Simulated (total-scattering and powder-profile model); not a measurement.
# What X-rays and neutrons weigh differently in RhGe

RhGe (space group P2₁3, No. 198), a = 4.908 Å (computed by DFT). Both functions were computed from this structure, cut at Q = 40 Å⁻¹.

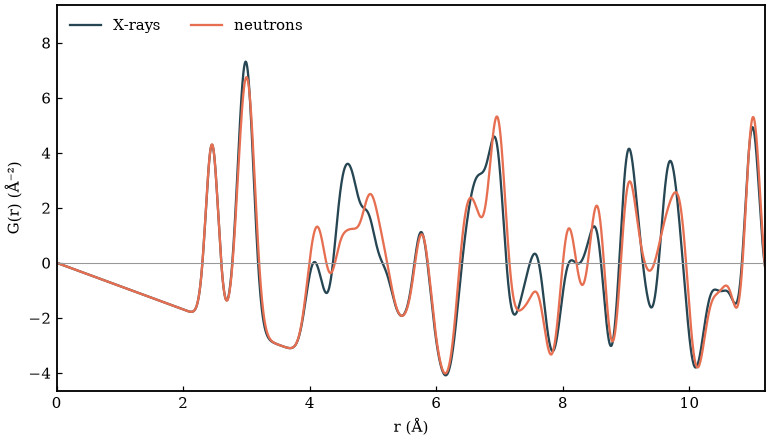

Every pair of atoms contributes at the same distance to both curves, but not with the same weight, since it counts by the product of what both atoms scatter. Rh–Rh pairs, nearest at 3.01 Å, have a weight of 1.37 with X-rays and 0.70 with neutrons (1 would be a pair of average scatterers). X-rays weigh atoms by their electrons (Rh 45 and Ge 32), neutrons by nuclear scattering lengths (Rh 5.9 fm and Ge 8.2 fm).
